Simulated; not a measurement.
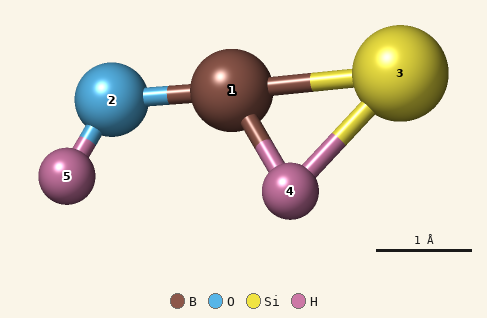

**Figure 1.** The input geometry (ball-and-stick view, seen at a tilt; atoms are numbered from 1 in the order of the input). Bond lengths as drawn: B–H 1.43 Å, B–O 1.33 Å, B–Si 1.86 Å, H–O 0.96 Å and H–Si 1.71 Å.

**Single-point calculation of BSiH2O**

- system: BSiH2O, multiplicity 2
- method: UKS PBE-D4/def2-TZVPP

The geometry comes from this level: PBE0-D4/def2-TZVP.

Input file
```yaml
crystal:
  periodic: [false, false, false]
  atoms:
    - {symbol: B, position_ang: [-0.214798, 0.263696, 0.235044]}
    - {symbol: O, position_ang: [0.883283, 0.823351, -0.263047]}
    - {symbol: Si, position_ang: [-1.758910, -0.484208, 0.963105]}
    - {symbol: H, position_ang: [-0.688058, -0.988858, -0.266519]}
    - {symbol: H, position_ang: [1.337420, 0.352207, -0.966609]}
basis:
  gaussian: {orbitals: def2-TZVPP}
magnetization: {spin_polarized: true, initial_magnetization: 1}
hamiltonian: {xc: pbe, dispersion: d4}
```

Command:
```bash
dft run in.yaml --threads 2 --pin off --events-out ev --progress --plain --max-ram 4352MiB
```

What the program printed
```
Functional definition: PBE
  name "PBE"
  cite "Perdew, Burke & Ernzerhof, Phys. Rev. Lett. 77, 3865 (1996) doi:10.1103/PhysRevLett.77.3865"
  parent pbe
  parameter kappa = 0.804
  parameter beta = 0.06672455060314922
  exchange = pbe_x(kappa = kappa, mu = beta*pi^2/3)
  correlation = pbe_c(beta = beta)
726 factors; their error is unknown
mean field evaluation 1: about -10618.4597 eV, gradient 4.3e1 eV
mean field evaluation 2: about -10543.1941 eV, gradient 1.2e2 eV
mean field evaluation 4: about -10625.4771 eV, gradient 1.1e1 eV
mean field evaluation 8: about -10626.0573 eV, gradient 1.3e-1 eV
mean field evaluation 16: about -10626.0380 eV, gradient 6.2e-4 eV
mean field -10626.03802314 eV, -390.4996947630 hartree, gradient 6.9e-5 eV, S^2 0.754804; 0 other end points of the search recorded, 0 dependent functions left out
reference -10626.03805865 eV, -390.4996960681 hartree; 15, 14 occupied and 117, 118 virtual orbitals, 726 factors
Total energy: -10626.11968960 eV, -390.5026959503 hartree
```

Summary

```json
{"quantity": "outcome", "value": "converged"}
{"quantity": "total energy", "value": "−10626.1197 eV"}
{"quantity": "mean-field energy", "value": "−10626.0381 eV"}
{"quantity": "dispersion energy", "value": "−0.0816 eV"}
{"quantity": "⟨S²⟩", "value": "0.755"}
{"quantity": "SCF solution under orbital rotations", "value": "stable"}
{"quantity": "hardware", "value": "2 threads of Intel Xeon @ 2.50GHz, 15 GiB of memory available, shared host"}
{"quantity": "wall time", "value": "1.7 s (CPU time 3.2 s)"}
{"quantity": "peak memory", "value": "0.16 GiB"}
```
